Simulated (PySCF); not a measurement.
# C3H9B: electronic structure in real space, part 3 of 4

For C3H9B, the scripts below see where an electron leaves and enters, pull one bond apart with RHF, UHF and CASSCF, compute its lowest excited states, localise its valence orbitals and analyse its density (charges, bond critical points, surface potential).

PySCF 2.14.0; Gaussian basis, gas phase. Earlier steps stand in the parts before.

**5. Excited states (HF/cc-pvdz)**

input.py

```python
import numpy as np
from pyscf import gto, scf, dft, tdscf
from pyscf.scf import atom_ks, atom_hf
from scipy.linalg import block_diag

def solve(mol, dm0=None, hcore=None):
    mf = scf.UHF(mol) if mol.spin else scf.RHF(mol)
    mf = mf.density_fit(auxbasis='def2-universal-jkfit')
    mf.conv_tol, mf.max_cycle = 1e-8, 80
    if hcore is not None:
        mf.get_hcore = lambda *args: hcore
    mf.kernel(dm0)
    if not mf.converged:
        mf = mf.newton().run(mf.mo_coeff, mf.mo_occ, max_cycle=30)
    assert mf.converged, 'SCF not converged'
    return mf

mol = gto.M(atom='''
C     -1.56132     0.22710    -0.00002
B      0.00036     0.00000    -0.00021
C      0.97724     1.23853    -0.00002
C      0.58389    -1.46564    -0.00002
H     -1.86332     1.27165     0.00058
H     -2.01731    -0.24884    -0.86777
H     -2.01731    -0.24884     0.86765
H      0.79305     1.87141     0.86765
H      2.03284     0.97780     0.00058
H      0.79305     1.87141    -0.86777
H      1.22406    -1.62257     0.86765
H     -0.16972    -2.24945     0.00058
H      1.22406    -1.62257    -0.86777
''', basis='cc-pvdz', charge=0, spin=0, verbose=4)
mf = solve(mol)
td = mf.TDHF()
td.nstates, td.singlet, td.conv_tol = 5, True, 1e-5
td.kernel()
td.analyze()
x, y = np.array([p[0] for p in td.xy]), np.array([p[1] + 0 * p[0] for p in td.xy])
f, mu = td.oscillator_strength(), td.transition_dipole()
nto = [td.get_nto(state=i + 1, verbose=4) for i in range(len(td.e))]
# spherically averaged free atoms, for the promolecule
atm = scf.atom_hf.get_atm_nrhf(mol)
pro = block_diag(*[(atm[a[0]][2] * atm[a[0]][3]) @ atm[a[0]][2].T for a in mol._atom])
np.savez('result.npz', e=td.e, f=f, ok=td.converged, w=[n[0] for n in nto], nto=[n[1] for n in nto], x=x, y=y, c=mf.mo_coeff, occ=mf.mo_occ, eps=mf.mo_energy, pro=pro, mu=mu)
```

Run with:

```console
$ OMP_NUM_THREADS=1 python input.py
```

Output:

```text
[ENV] PYSCF_TMPDIR <dir>
[ENV] PYSCF_MAX_MEMORY 1650
[INPUT] verbose = 4
[INPUT] num. atoms = 13
[INPUT] num. electrons = 32
[INPUT] charge = 0
[INPUT] spin (= nelec alpha-beta = 2S) = 0
[INPUT] symmetry False subgroup None
[INPUT] Mole.unit = angstrom
[INPUT] Symbol           X                Y                Z      unit          X                Y                Z       unit  Magmom
[INPUT]  1 C     -1.561320000000   0.227100000000  -0.000020000000 AA   -2.950467192806   0.429156802889  -0.000037794522 Bohr   0.0
[INPUT]  2 B      0.000360000000   0.000000000000  -0.000210000000 AA    0.000680301405   0.000000000000  -0.000396842486 Bohr   0.0
[INPUT]  3 C      0.977240000000   1.238530000000  -0.000020000000 AA    1.846715957970   2.340482497058  -0.000037794522 Bohr   0.0
[INPUT]  4 C      0.583890000000  -1.465640000000  -0.000020000000 AA    1.103392186872  -2.769658197208  -0.000037794522 Bohr   0.0
[INPUT]  5 H     -1.863320000000   1.271650000000   0.000580000000 AA   -3.521164482425   2.403070226303   0.001096041152 Bohr   0.0
[INPUT]  6 H     -2.017310000000  -0.248840000000  -0.867770000000 AA   -3.812163408346  -0.470239448837  -1.639847639114 Bohr   0.0
[INPUT]  7 H     -2.017310000000  -0.248840000000   0.867650000000 AA   -3.812163408346  -0.470239448837   1.639620871979 Bohr   0.0
[INPUT]  8 H      0.793050000000   1.871410000000   0.867650000000 AA    1.498647303086   3.536452366772   1.639620871979 Bohr   0.0
[INPUT]  9 H      2.032840000000   0.977800000000   0.000580000000 AA    3.841510855061   1.847774204600   0.001096041152 Bohr   0.0
[INPUT] 10 H      0.793050000000   1.871410000000  -0.867770000000 AA    1.498647303086   3.536452366772  -1.639847639114 Bohr   0.0
[INPUT] 11 H      1.224060000000  -1.622570000000   0.867650000000 AA    2.313138160035  -3.066212917936   1.639620871979 Bohr   0.0
[INPUT] 12 H     -0.169720000000  -2.249450000000   0.000580000000 AA   -0.320724317861  -4.250844430903   0.001096041152 Bohr   0.0
[INPUT] 13 H      1.224060000000  -1.622570000000  -0.867770000000 AA    2.313138160035  -3.066212917936  -1.639847639114 Bohr   0.0

nuclear repulsion = 112.543412053222
number of shells = 47
number of NR pGTOs = 167
number of NR cGTOs = 101
basis = cc-pvdz
ecp = {}

******** <class 'pyscf.df.df_jk.DFRHF'> ********
method = DFRHF
initial guess = minao
damping factor = 0
level_shift factor = 0
DIIS = <class 'pyscf.scf.diis.CDIIS'>
diis_start_cycle = 1
diis_space = 8
diis_damp = 0
SCF conv_tol = 1e-08
SCF conv_tol_grad = None
SCF max_cycles = 80
direct_scf = False
Set gradient conv threshold to 0.0001
Initial guess from minao.
******** <class 'pyscf.df.df.DF'> ********
auxbasis = def2-universal-jkfit
init E= -143.988623748761
  HOMO = -0.318680909303723  LUMO = 0.0389877962187493  gap/eV = 9.73266
cycle= 1 E= -143.513720282467  delta_E= 0.475  |g|= 0.316  |ddm|= 2.83
  HOMO = -0.425094898677143  LUMO = 0.13234511106615  gap/eV = 15.16872
cycle= 2 E= -143.551626445398  delta_E= -0.0379  |g|= 0.0791  |ddm|= 0.337
  HOMO = -0.438197693886865  LUMO = 0.134938791127828  gap/eV = 15.59584
cycle= 3 E= -143.554727828122  delta_E= -0.0031  |g|= 0.0161  |ddm|= 0.121
  HOMO = -0.433058941269805  LUMO = 0.139091211791516  gap/eV = 15.56900
cycle= 4 E= -143.554834876691  delta_E= -0.000107  |g|= 0.00414  |ddm|= 0.0189
  HOMO = -0.434650763625793  LUMO = 0.138133479950622  gap/eV = 15.58625
cycle= 5 E= -143.554843279605  delta_E= -8.4e-06  |g|= 0.000571  |ddm|= 0.0069
  HOMO = -0.434614279921385  LUMO = 0.138262202588458  gap/eV = 15.58876
cycle= 6 E= -143.554843548281  delta_E= -2.69e-07  |g|= 0.0001  |ddm|= 0.00141
  HOMO = -0.434630422876911  LUMO = 0.138238514154768  gap/eV = 15.58856
cycle= 7 E= -143.554843553673  delta_E= -5.39e-09  |g|= 1.99e-05  |ddm|= 0.000209
  HOMO = -0.434624545098854  LUMO = 0.138246494662043  gap/eV = 15.58862
Extra cycle  E= -143.554843553817  delta_E= -1.43e-10  |g|= 7.09e-06  |ddm|= 2.6e-05
converged SCF energy = -143.554843553817

******** <class 'pyscf.tdscf.rhf.TDHF'> for <class 'pyscf.df.df_jk.DFRHF'> ********
nstates = 5 singlet
deg_eia_thresh = 1.000e-03
wfnsym = None
conv_tol = 1e-05
eigh lindep = 1e-12
eigh level_shift = 0
eigh max_cycle = 100

Excitation energies (eV)
[ 7.45150756  7.45629436 10.7796054  10.78437612 11.22196643]

** Singlet excitation energies and oscillator strengths **
Excited State   1:      7.45151 eV    166.39 nm  f=0.0000
      16 -> 17       -0.68672
      16 -> 33        0.10580
Excited State   2:      7.45629 eV    166.28 nm  f=0.0000
      15 -> 17       -0.68668
      15 -> 33        0.10583
Excited State   3:     10.77961 eV    115.02 nm  f=0.2605
       8 -> 20       -0.10699
      15 -> 19        0.12623
      16 -> 18        0.65518
      16 -> 20        0.12696
Excited State   4:     10.78438 eV    114.97 nm  f=0.2607
       8 -> 19       -0.10722
      15 -> 18       -0.65505
      15 -> 20        0.12658
      16 -> 19       -0.12694
Excited State   5:     11.22197 eV    110.48 nm  f=0.0195
      14 -> 17       -0.69760

** Transition electric dipole moments (AU) **
state          X           Y           Z        Dip. S.      Osc.
  1         0.0001      0.0001      0.0001      0.0000      0.0000
  2        -0.0001      0.0001     -0.0000      0.0000      0.0000
  3         0.9873     -0.1071      0.0000      0.9863      0.2605
  4        -0.1067     -0.9877      0.0000      0.9869      0.2607
  5         0.0000     -0.0000     -0.2664      0.0709      0.0195

** Transition velocity dipole moments (imaginary part, AU) **
state          X           Y           Z        Dip. S.      Osc.
  1         0.0000      0.0000      0.0000      0.0000      0.0000
  2        -0.0000      0.0000     -0.0000      0.0000      0.0000
  3         0.4082     -0.0432      0.0000      0.1685      0.2835
  4        -0.0431     -0.4085      0.0000      0.1687      0.2838
  5        -0.0000     -0.0000     -0.1169      0.0137      0.0221

** Transition magnetic dipole moments (imaginary part, AU) **
state          X           Y           Z
  1        -0.3198     -1.3173      0.0000
  2         1.3176     -0.3198      0.0000
  3         0.0001     -0.0011     -0.0001
  4        -0.0011     -0.0001     -0.0010
  5         0.0003     -0.0005      0.0005
State 1: 7.45151 eV  NTO largest component 0.9939185923166753
    occ-NTO: 0.985393 (MO #16)
    vir-NTO: 0.986852 (MO #17)
State 2: 7.45629 eV  NTO largest component 0.9939098420092994
    occ-NTO: 0.985344 (MO #15)
    vir-NTO: 0.986847 (MO #17)
State 3: 10.7796 eV  NTO largest component 0.9126903131707516
    occ-NTO: 0.997356 (MO #16)
    vir-NTO: 0.970018 (MO #18)
State 4: 10.7844 eV  NTO largest component 0.9115870562259538
    occ-NTO: 0.997663 (MO #15)
    vir-NTO: 0.970725 (MO #18)
State 5: 11.222 eV  NTO largest component 0.9764870613012593
    occ-NTO: 0.999936 (MO #14)
    vir-NTO: 0.998177 (MO #17)
Spherically averaged atomic HF for {'H', 'C', 'B'}

******** <class 'pyscf.scf.atom_hf.AtomSphAverageRHF'> ********
method = AtomSphAverageRHF
initial guess = minao
damping factor = 0
level_shift factor = 0
DIIS = <class 'pyscf.scf.diis.CDIIS'>
diis_start_cycle = 1
diis_space = 8
diis_damp = 0
SCF conv_tol = 1e-09
SCF conv_tol_grad = None
SCF max_cycles = 50
direct_scf = True
direct_scf_tol = 1e-13
atom = C
Set gradient conv threshold to 3.16228e-05
init E= -37.2786538116583
cycle= 1 E= -37.3229525149147  delta_E= -0.0443  |g|=    0  |ddm|= 0.403
cycle= 2 E= -37.3269979443145  delta_E= -0.00405  |g|=    0  |ddm|= 0.158
cycle= 3 E= -37.3274168905011  delta_E= -0.000419  |g|=    0  |ddm|= 0.0324
cycle= 4 E= -37.3274218270201  delta_E= -4.94e-06  |g|=    0  |ddm|= 0.00651
cycle= 5 E= -37.3274218271775  delta_E= -1.57e-10  |g|=    0  |ddm|= 2.35e-05
Extra cycle  E= -37.3274218271781  delta_E= -6.32e-13  |g|=    0  |ddm|= 2.26e-06
Atomic HF for atom  C  converged. SCF energy = -37.3274218271781

******** <class 'pyscf.scf.atom_hf.AtomSphAverageRHF'> ********
method = AtomSphAverageRHF
initial guess = minao
damping factor = 0
level_shift factor = 0
DIIS = <class 'pyscf.scf.diis.CDIIS'>
diis_start_cycle = 1
diis_space = 8
diis_damp = 0
SCF conv_tol = 1e-09
SCF conv_tol_grad = None
SCF max_cycles = 50
direct_scf = True
direct_scf_tol = 1e-13
atom = B
Set gradient conv threshold to 3.16228e-05
init E= -24.3403224503169
cycle= 1 E= -24.3714722032484  delta_E= -0.0311  |g|=    0  |ddm|= 0.341
cycle= 2 E= -24.3728706645208  delta_E= -0.0014  |g|=    0  |ddm|= 0.0954
cycle= 3 E= -24.3729361281851  delta_E= -6.55e-05  |g|=    0  |ddm|= 0.0128
cycle= 4 E= -24.3729369929977  delta_E= -8.65e-07  |g|=    0  |ddm|= 0.00348
cycle= 5 E= -24.3729369932498  delta_E= -2.52e-10  |g|=    0  |ddm|= 2.2e-05
Extra cycle  E= -24.3729369932498  delta_E= -2.84e-14  |g|=    0  |ddm|= 6.23e-07
Atomic HF for atom  B  converged. SCF energy = -24.3729369932498

******** 1 electron system ********
Atomic HF for atom  H  converged. SCF energy = -0.499278403419583
```

Run time: 68 s. Hardware: 1 thread of Intel Xeon Platinum 8259CL at 2.50GHz (Skylake/Cascade Lake), shared host; peak memory 0.45 GiB.

**6. What the saved matrices give**

TDHF singlet states:

| state | energy (eV) | f | leading pair's weight |
| --- | --- | --- | --- |
| S1 | 7.45 | 0.000 | 0.99 |
| S2 | 7.46 | 0.000 | 0.99 |
| S3 | 10.78 | 0.261 | 0.91 |
| S4 | 10.78 | 0.261 | 0.91 |
| S5 | 11.22 | 0.019 | 0.98 |

**7. Localised orbitals (B3LYP/6-311g**)**

input.py

```python
import numpy as np
from pyscf import gto, scf, dft, lo
from pyscf.data.elements import chemcore

def solve(mol, dm0=None, hcore=None):
    mf = (dft.UKS if mol.spin else dft.RKS)(mol, xc='b3lyp')
    mf.grids.level = 3
    mf = mf.density_fit(auxbasis='def2-universal-jkfit')
    mf.conv_tol, mf.max_cycle = 1e-8, 80
    if hcore is not None:
        mf.get_hcore = lambda *args: hcore
    mf.kernel(dm0)
    if not mf.converged:
        mf = mf.newton().run(mf.mo_coeff, mf.mo_occ, max_cycle=30)
    assert mf.converged, 'SCF not converged'
    return mf

mol = gto.M(atom='''
C     -1.56132     0.22710    -0.00002
B      0.00036     0.00000    -0.00021
C      0.97724     1.23853    -0.00002
C      0.58389    -1.46564    -0.00002
H     -1.86332     1.27165     0.00058
H     -2.01731    -0.24884    -0.86777
H     -2.01731    -0.24884     0.86765
H      0.79305     1.87141     0.86765
H      2.03284     0.97780     0.00058
H      0.79305     1.87141    -0.86777
H      1.22406    -1.62257     0.86765
H     -0.16972    -2.24945     0.00058
H      1.22406    -1.62257    -0.86777
''', basis='6-311g**', charge=0, spin=0, verbose=4)
mf = solve(mol)
occ_all = mf.mo_coeff[:, mf.mo_occ > 0]
occ = occ_all[:, chemcore(mol):]
pm = lo.PM(mol, occ, pop_method='meta_lowdin')
loc = pm.kernel()
for _ in range(5):
    new, stable = pm.stability_jacobi(return_status=True)
    if stable:
        break
    loc = pm.kernel(new)
fock, s = mf.get_fock(), mf.get_ovlp()
ortho = lo.orth_ao(mol, 'meta_lowdin')
labels = mol.ao_labels(fmt=None)
vir = loc[:, :0]
both = np.hstack([loc, vir])
p = (ortho.T @ s @ both) ** 2
pop = np.array([p[[l[0] == a for l in labels]].sum(0) for a in range(mol.natm)])
spd = np.array([[p[[l[0] == a and l[2][-1] == k for l in labels]].sum(0) for k in 'spd'] for a in range(mol.natm)])
eps = np.einsum('pi,pq,qi->i', both, fock, both)
for i in np.argsort(eps):
    top = np.argsort(-pop[:, i])[:3]
    print('%3d %s %9.4f Eh ' % (i + 1, 'occ' if i < loc.shape[1] else 'vir', eps[i]), '  '.join('%s%d %.3f' % (mol.atom_symbol(a), a + 1, pop[a, i]) for a in top))
np.savez('result.npz', c=both, nocc=loc.shape[1], pop=pop, spd=spd, eps=eps, e=mf.e_tot)
```

Run with:

```console
$ OMP_NUM_THREADS=1 python input.py
```

Output:

```text
[ENV] PYSCF_TMPDIR <dir>
[ENV] PYSCF_MAX_MEMORY 1650
[INPUT] verbose = 4
[INPUT] num. atoms = 13
[INPUT] num. electrons = 32
[INPUT] charge = 0
[INPUT] spin (= nelec alpha-beta = 2S) = 0
[INPUT] symmetry False subgroup None
[INPUT] Mole.unit = angstrom
[INPUT] Symbol           X                Y                Z      unit          X                Y                Z       unit  Magmom
[INPUT]  1 C     -1.561320000000   0.227100000000  -0.000020000000 AA   -2.950467192806   0.429156802889  -0.000037794522 Bohr   0.0
[INPUT]  2 B      0.000360000000   0.000000000000  -0.000210000000 AA    0.000680301405   0.000000000000  -0.000396842486 Bohr   0.0
[INPUT]  3 C      0.977240000000   1.238530000000  -0.000020000000 AA    1.846715957970   2.340482497058  -0.000037794522 Bohr   0.0
[INPUT]  4 C      0.583890000000  -1.465640000000  -0.000020000000 AA    1.103392186872  -2.769658197208  -0.000037794522 Bohr   0.0
[INPUT]  5 H     -1.863320000000   1.271650000000   0.000580000000 AA   -3.521164482425   2.403070226303   0.001096041152 Bohr   0.0
[INPUT]  6 H     -2.017310000000  -0.248840000000  -0.867770000000 AA   -3.812163408346  -0.470239448837  -1.639847639114 Bohr   0.0
[INPUT]  7 H     -2.017310000000  -0.248840000000   0.867650000000 AA   -3.812163408346  -0.470239448837   1.639620871979 Bohr   0.0
[INPUT]  8 H      0.793050000000   1.871410000000   0.867650000000 AA    1.498647303086   3.536452366772   1.639620871979 Bohr   0.0
[INPUT]  9 H      2.032840000000   0.977800000000   0.000580000000 AA    3.841510855061   1.847774204600   0.001096041152 Bohr   0.0
[INPUT] 10 H      0.793050000000   1.871410000000  -0.867770000000 AA    1.498647303086   3.536452366772  -1.639847639114 Bohr   0.0
[INPUT] 11 H      1.224060000000  -1.622570000000   0.867650000000 AA    2.313138160035  -3.066212917936   1.639620871979 Bohr   0.0
[INPUT] 12 H     -0.169720000000  -2.249450000000   0.000580000000 AA   -0.320724317861  -4.250844430903   0.001096041152 Bohr   0.0
[INPUT] 13 H      1.224060000000  -1.622570000000  -0.867770000000 AA    2.313138160035  -3.066212917936  -1.639847639114 Bohr   0.0

nuclear repulsion = 112.543412053222
number of shells = 68
number of NR pGTOs = 196
number of NR cGTOs = 126
basis = 6-311g**
ecp = {}

******** <class 'pyscf.df.df_jk.DFRKS'> ********
method = DFRKS
initial guess = minao
damping factor = 0
level_shift factor = 0
DIIS = <class 'pyscf.scf.diis.CDIIS'>
diis_start_cycle = 1
diis_space = 8
diis_damp = 0
SCF conv_tol = 1e-08
SCF conv_tol_grad = None
SCF max_cycles = 80
direct_scf = False
XC library pyscf.dft.libxc version 7.0.0
    S. Lehtola, C. Steigemann, M. J.T. Oliveira, and M. A.L. Marques.,  SoftwareX 7, 1–5 (2018)
XC functionals = b3lyp
    P. J. Stephens, F. J. Devlin, C. F. Chabalowski, and M. J. Frisch.,  J. Phys. Chem. 98, 11623 (1994)
radial grids:
    Treutler-Ahlrichs [JCP 102, 346 (1995); DOI:10.1063/1.469408] (M4) radial grids

becke partition: Becke, JCP 88, 2547 (1988); DOI:10.1063/1.454033
pruning grids: <function nwchem_prune at 0x71f91ae67600>
grids dens level: 3
symmetrized grids: False
atomic radii adjust function: <function treutler_atomic_radii_adjust at 0x71f91ae67ba0>
small_rho_cutoff = 0
Set gradient conv threshold to 0.0001
Initial guess from minao.
tot grids = 144672
******** <class 'pyscf.df.df.DF'> ********
auxbasis = def2-universal-jkfit
init E= -144.630927807332
  HOMO = -0.374143697618756  LUMO = -0.0923261235386406  gap/eV = 7.66865
cycle= 1 E= -144.56756401  delta_E= 0.0634  |g|= 0.58  |ddm|= 2.47
  HOMO = -0.210349018667204  LUMO = 0.0388178370583194  gap/eV = 6.78018
cycle= 2 E= -144.533362186446  delta_E= 0.0342  |g|= 0.678  |ddm|= 0.968
  HOMO = -0.30787432747697  LUMO = -0.0197287351580488  gap/eV = 7.84084
cycle= 3 E= -144.655885557246  delta_E= -0.123  |g|= 0.0187  |ddm|= 0.552
  HOMO = -0.302935177156581  LUMO = -0.0125771743945631  gap/eV = 7.90104
cycle= 4 E= -144.655938275221  delta_E= -5.27e-05  |g|= 0.0144  |ddm|= 0.0308
  HOMO = -0.304669359018658  LUMO = -0.0149666854320554  gap/eV = 7.88321
cycle= 5 E= -144.655998088728  delta_E= -5.98e-05  |g|= 0.000349  |ddm|= 0.0122
  HOMO = -0.304752799038848  LUMO = -0.0150304423371086  gap/eV = 7.88375
cycle= 6 E= -144.655998128867  delta_E= -4.01e-08  |g|= 8.15e-05  |ddm|= 0.000515
  HOMO = -0.304752015992792  LUMO = -0.0150254634437346  gap/eV = 7.88386
cycle= 7 E= -144.655998130867  delta_E= -2e-09  |g|= 1.13e-05  |ddm|= 0.000103
  HOMO = -0.304749242700137  LUMO = -0.0150235045205491  gap/eV = 7.88384
Extra cycle  E= -144.655998130885  delta_E= -1.74e-11  |g|= 8.2e-06  |ddm|= 1.69e-05
converged SCF energy = -144.655998130885

******** <class 'pyscf.lo.pipek.PipekMezey'> ********
conv_tol = 1e-06
conv_tol_grad = None
max_cycle = 100
max_stepsize = 0.05
max_iters = 20
kf_interval = 5
kf_trust_region = 5
ah_start_tol = 1000000000.0
ah_start_cycle = 1
ah_level_shift = 0
ah_conv_tol = 1e-12
ah_lindep = 1e-14
ah_max_cycle = 40
ah_trust_region = 3
init_guess = atomic
algorithm = ciah
pop_method = meta_lowdin
exponent = 2
Set conv_tol_grad to 0.000316228
Init f(x)= 4.6129149140518  |g|= 0.355034
macro= 1  f(x)= 5.2195495224881  delta_f= 0.606635  |g|= 0.531487  4 KF 21 Hx
macro= 2  f(x)= 5.3496778196498  delta_f= 0.130128  |g|= 0.238096  4 KF 22 Hx
macro= 3  f(x)= 5.3691553921123  delta_f= 0.0194776  |g|= 0.0321697  2 KF 6 Hx
macro= 4  f(x)= 5.3691591830369  delta_f= 3.79092e-06  |g|= 0.00307171  1 KF 3 Hx
macro= 5  f(x)= 5.3691591830369  delta_f= 1.77636e-15  |g|= 9.53045e-06  1 KF 1 Hx
macro X = 5  f(x)= 5.3691591830369  |g|= 9.53045e-06  10 intor 12 KF 53 Hx
Rotating orbital pair (8,2) by 0.25 Pi. delta_f= 0.18647015579647
Rotating orbital pair (7,1) by 0.25 Pi. delta_f= 0.18643524726511
Rotating orbital pair (4,0) by 0.25 Pi. delta_f= 0.18642660299592

******** <class 'pyscf.lo.pipek.PipekMezey'> ********
conv_tol = 1e-06
conv_tol_grad = None
max_cycle = 100
max_stepsize = 0.05
max_iters = 20
kf_interval = 5
kf_trust_region = 5
ah_start_tol = 1000000000.0
ah_start_cycle = 1
ah_level_shift = 0
ah_conv_tol = 1e-12
ah_lindep = 1e-14
ah_max_cycle = 40
ah_trust_region = 3
init_guess = atomic
algorithm = ciah
pop_method = meta_lowdin
exponent = 2
Set conv_tol_grad to 0.000316228
Init f(x)= 5.9284911890944  |g|= 0.0414121
macro= 1  f(x)= 5.9288426407046  delta_f= 0.000351452  |g|= 8.0676e-05  2 KF 4 Hx
macro= 2  f(x)= 5.9288426407046  delta_f= 1.77636e-15  |g|= 1.49665e-05  1 KF 1 Hx
macro X = 2  f(x)= 5.9288426407046  |g|= 1.49665e-05  4 intor 3 KF 5 Hx
PipekMezey is stable in the Jacobi stability analysis
  1 occ   -0.4654 Eh  C3 0.545  H8 0.434  B2 0.019
  5 occ   -0.4654 Eh  C3 0.545  H10 0.434  B2 0.019
  2 occ   -0.4654 Eh  C4 0.545  H11 0.434  B2 0.019
  8 occ   -0.4654 Eh  C4 0.545  H13 0.434  B2 0.019
  3 occ   -0.4653 Eh  C1 0.545  H7 0.434  B2 0.019
  9 occ   -0.4653 Eh  C1 0.545  H6 0.434  B2 0.019
  6 occ   -0.4601 Eh  C4 0.549  H12 0.443  B2 0.004
 10 occ   -0.4601 Eh  C3 0.549  H9 0.443  B2 0.004
  7 occ   -0.4600 Eh  C1 0.549  H5 0.443  B2 0.004
  4 occ   -0.4445 Eh  C3 0.581  B2 0.411  H12 0.002
 11 occ   -0.4444 Eh  C4 0.581  B2 0.411  H5 0.002
 12 occ   -0.4442 Eh  C1 0.581  B2 0.411  H9 0.002
```

It took 13 s on 1 thread of Intel Xeon Platinum 8259CL at 2.50GHz (Skylake/Cascade Lake), shared host; peak memory 0.5 GiB.

**8. What the saved matrices give**

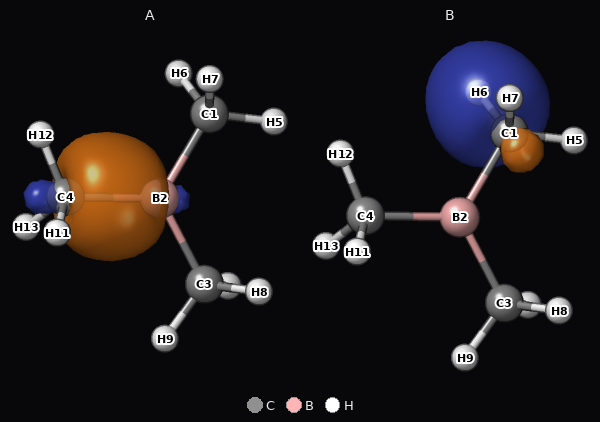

Pipek–Mezey orbitals, occupied; each surface holds about 80 % of the orbital's density. Energies are diagonal elements of the Fock matrix.

> Identify each orbital.

By panel:
- A: σ bond C4–B2 (C4 58 %, B2 41 %; −12.1 eV)
- B: σ bond C1–H6 (C1 55 %, H6 43 %; −12.7 eV)

Pipek–Mezey orbitals, occupied:

- σ bond C3–H8 (C3 55 %, H8 43 %; −12.7 eV)
- σ bond C3–H10 (C3 55 %, H10 43 %; −12.7 eV)
- σ bond C4–H11 (C4 55 %, H11 43 %; −12.7 eV)
- σ bond C4–H13 (C4 55 %, H13 43 %; −12.7 eV)
- σ bond C1–H7 (C1 55 %, H7 43 %; −12.7 eV)
- σ bond C1–H6 (C1 55 %, H6 43 %; −12.7 eV)
- σ bond C4–H12 (C4 55 %, H12 44 %; −12.5 eV)
- σ bond C3–H9 (C3 55 %, H9 44 %; −12.5 eV)
- σ bond C1–H5 (C1 55 %, H5 44 %; −12.5 eV)
- σ bond C3–B2 (C3 58 %, B2 41 %; −12.1 eV)
- σ bond C4–B2 (C4 58 %, B2 41 %; −12.1 eV)
- σ bond C1–B2 (C1 58 %, B2 41 %; −12.1 eV)

(Continued in part 4 of 4.)
